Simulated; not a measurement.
# ScCO (doublet): geometry optimisation

Aim: relax a generated start of ScCO (doublet) and see which bonds hold.

The runs use an electronic-structure code, Gaussian basis; UKS PBE0/def2-TZVP.

**1. The system as given**

3 atoms, charge 0, spin multiplicity 2.

Atoms are counted from 1 here; the program's logs count them from 0.

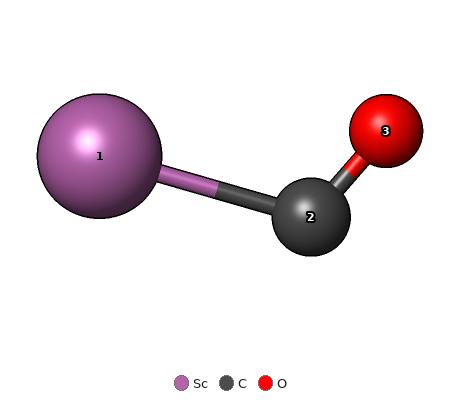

Start geometry, drawn with scandium pink, carbon dark grey, oxygen red; atoms are numbered from 1 in the order of the file.

The start was built by rule and, where that kept it together, relaxed with GFN2-xTB. Sticks and bond lists go by distance. 

**2. Relaxation**

Input file in.yaml:

```yaml
crystal:
  periodic: [false, false, false]
  atoms:
    - {symbol: Sc, position_ang: [-1.006557, -0.217992, -0.000980]}
    - {symbol: C, position_ang: [1.313523, -0.266089, 0.003223]}
    - {symbol: O, position_ang: [1.842217, 0.812278, 0.000336]}
basis:
  gaussian: {orbitals: def2-TZVP}
magnetization: {spin_polarized: true, initial_magnetization: 1}
hamiltonian: {xc: pbe0}
relax: {f_tol: 0.004, max_steps: 80}
```

The run is started by

```bash
$ dft run in.yaml --threads 1 --pin off --events-out ev --progress --plain --max-ram 2176MiB
```

The program printed, cut to the lines that bear on the results:

```text
Functional definition: PBE0
  name "PBE0"
  cite "Adamo & Barone, J. Chem. Phys. 110, 6158 (1999) doi:10.1063/1.478522"
  cite "Perdew, Burke & Ernzerhof, Phys. Rev. Lett. 77, 3865 (1996) doi:10.1103/PhysRevLett.77.3865"
  parent pbe
[...]
884 factors; their error is unknown
[...]
mean field -23773.04426001 eV, -873.6432626071 hartree, gradient 4.5e-9 eV, S^2 1.396579; 20 other end points of the search recorded, 0 dependent functions left out
[...]
reference -23773.04429063 eV, -873.6432637324 hartree; 18, 17 occupied and 89, 90 virtual orbitals, 884 factors
relax step   1: F+E_penalty+E_count = -23773.04426001 eV  Δ(F+E_penalty+E_count) = +0.000e0 eV  max|allowed force component| = 3.556e0 eV/Å  Δτ_max = 0.0000 Å  (1944 SCF iters, accepted)
[...]
relax step   3: F+E_penalty+E_count = -23770.79993576 eV  Δ(F+E_penalty+E_count) = +2.430e0 eV  max|allowed force component| = 2.913e1 eV/Å  Δτ_max = 0.1945 Å  (238 SCF iters, rejected (line search))
[...]
relax step   5: F+E_penalty+E_count = -23773.59760270 eV  Δ(F+E_penalty+E_count) = -1.725e-1 eV  max|allowed force component| = 9.548e-1 eV/Å  Δτ_max = 0.0985 Å  (312 SCF iters, accepted)
[...]
relax step   7: F+E_penalty+E_count = -23773.86410566 eV  Δ(F+E_penalty+E_count) = -8.577e-2 eV  max|allowed force component| = 3.356e-1 eV/Å  Δτ_max = 0.1260 Å  (161 SCF iters, accepted)
[...]
relax step   9: F+E_penalty+E_count = -23773.86490949 eV  Δ(F+E_penalty+E_count) = -2.162e-5 eV  max|allowed force component| = 3.709e-2 eV/Å  Δτ_max = 0.0015 Å  (132 SCF iters, accepted)
[...]
relax step  10: F+E_penalty+E_count = -23773.86491840 eV  Δ(F+E_penalty+E_count) = -8.915e-6 eV  max|allowed force component| = 5.423e-4 eV/Å  Δτ_max = 0.0004 Å  (120 SCF iters, accepted)
884 factors; their error is unknown
[...]
mean field -23773.86491840 eV, -873.6734212469 hartree, gradient 9.5e-6 eV, S^2 1.754034; 15 other end points of the search recorded, 0 dependent functions left out
[...]
reference -23773.86495406 eV, -873.6734225573 hartree; 18, 17 occupied and 89, 90 virtual orbitals, 884 factors
Total energy: -23773.86495406 eV, -873.6734225573 hartree
Atom 0 at    -0.961562    -0.411824    -0.000218 Å, force    -0.000276    -0.000069    -0.000000 eV/Å
Atom 1 at     1.000891     0.197783     0.001042 Å, force     0.000542     0.000122     0.000001 eV/Å
Atom 2 at     2.109854     0.542238     0.001754 Å, force    -0.000266    -0.000053    -0.000000 eV/Å
Dipole moment:    -0.664805    -0.206506    -0.000427 e Å
```

It took 17 min on 1 thread of Arm Neoverse N1, shared host; peak memory 0.33 GiB.

Relaxation path: (the energy doesn't fall at every step)

```tsv
step	energy from step 1 (eV)	largest force component (eV/Å)
1	0.0000	3.5564
2	-0.1859	3.3813
3	2.2443	29.1349
4	-0.3808	1.6743
5	-0.5533	0.9548
6	-0.7341	1.6567
7	-0.8198	0.3356
8	-0.8206	0.0581
9	-0.8206	0.0371
10	-0.8207	0.0005
```

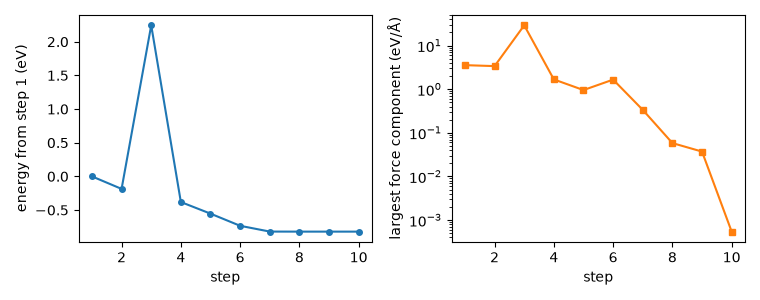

Energy and force, step by step.

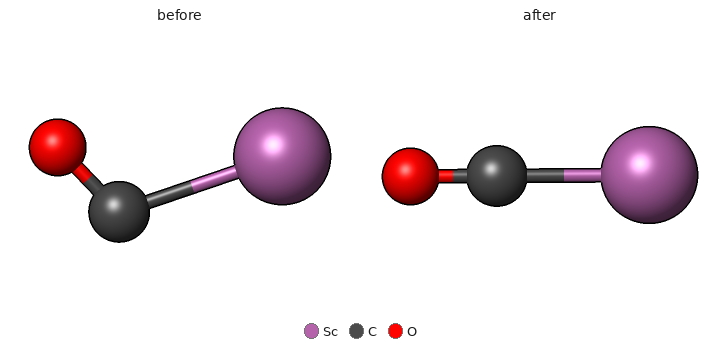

The geometry before (left) and after (right).

Bonds that changed most:

```tsv
bond	before (Å)	after (Å)	change (Å)
Sc1–C2	2.321	2.055	-0.266
C2–O3	1.201	1.161	-0.040
```

Mulliken charges at the end point, from the report:

```tsv
atom	value (e)
Sc1	0.28
C2	-0.14
O3	-0.14
```

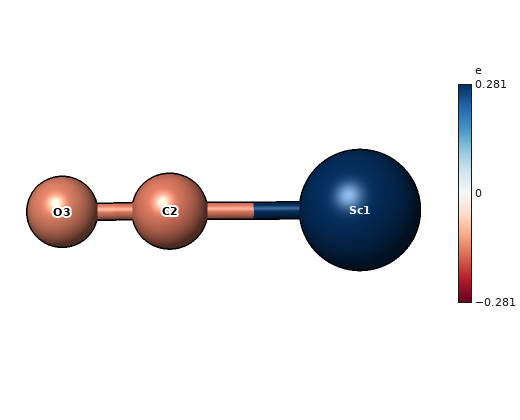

Mulliken charges at the end point, from the report, as colours on the atoms.

At the end: Bond lengths: Sc1–C2 2.055 Å, C2–O3 1.161 Å. Angles: Sc1–C2–O3 180.0°.

**3. Results**

```
                  quantity           value
                     steps              10
             energy gained        0.821 eV
shift from the start (rms)         0.407 Å
              total energy  -23773.8650 eV
             dipole moment          3.34 D
                      ⟨S²⟩           1.754
```

The bonds of the start are those of the end. Sc1–C2 went from 2.321 to 2.055 Å. The determinant is spin-contaminated (excess 1.00). No vibrations were run, so this is a stationary point, not a proven minimum, and this spin need not be the ground state's.
